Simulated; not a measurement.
# Quasi-harmonic free energies of Be₂C

Be₂C (space group Fm3̄m, No. 225). Phonons at six volumes (LDA) give the vibrational free energy that is added to the static energy. Triangles mark the minima; the curves are shifted so that they don't overlap.

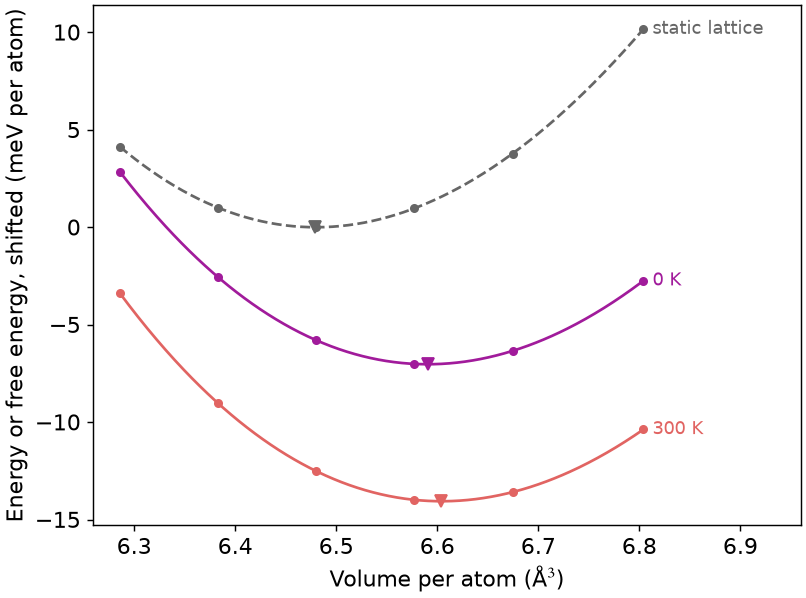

Zero-point vibrations alone move the best volume from 6.48 to 6.59 Å³ per atom, by 1.72 %. At 300 K the minimum lies at 6.60 Å³, 0.2 % above that at 0 K. Where phonons soften on expansion, a larger volume gains entropy, and with temperature that outweighs the elastic cost.

Unless a measurement is named, the values are calculated.

Run time: 59 s on 4 threads of Arm Neoverse V1, shared host (DFPT phonons, LDA, Be2C, 3 atoms, k-mesh 12×12×12, cutoff 420 eV, q-mesh 4×4×4).
